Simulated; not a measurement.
# YN: band gap by functional

YN (space group Fm3̄m, No. 225), with a = 4.877 Å. Every run used the same cell, in Quantum ESPRESSO.

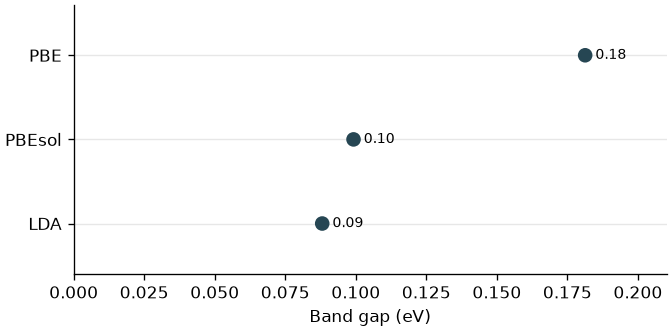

LDA gives the smallest gap, 0.09 eV, and PBE the largest, 0.18 eV. All place the valence top at Γ and the conduction bottom at X.

Unless a measurement is named, the values are calculated.

Wall times in the study that this comes from, which may hold more runs than are used here (Quantum ESPRESSO's pw.x, YN, 2 atoms), all on 4 MPI ranks of AMD EPYC 9R45 (Zen 5), shared host:

| run | level | k-mesh | cutoff | dense mesh | runs | wall time |
| --- | --- | --- | --- | --- | --- | --- |
| SCF | PBE | 6×6×6 to 12×12×12 | 45 Ry to 84 Ry | – | 12 | 2.2 to 7.1 s each |
| states at fixed density | PBE | 20×20×20 to 24×24×24 | 45 Ry to 84 Ry | 20×20×20 to 24×24×24 | 5 | 4 to 11 s each |
| bands at fixed density | PBE | – | 45 Ry to 84 Ry | – | 11 | 1.3 to 6.2 s each |
| SCF | PBE, spin-orbit | 12×12×12 | 84 Ry | – | 1 | 17 s |
| states at fixed density | PBE, spin-orbit | 18×18×18 | 84 Ry | 18×18×18 | 1 | 24 s |
| bands at fixed density | PBE, spin-orbit | – | 84 Ry | – | 1 | 29 s |
| cell relaxation | PBE | 12×12×12 | 84 Ry | – | 1 | 18 s |

Each time is that of one step. Some steps read the files of earlier runs, which need not all be listed here.

[This study's Quantum ESPRESSO runs used version 7.5.]
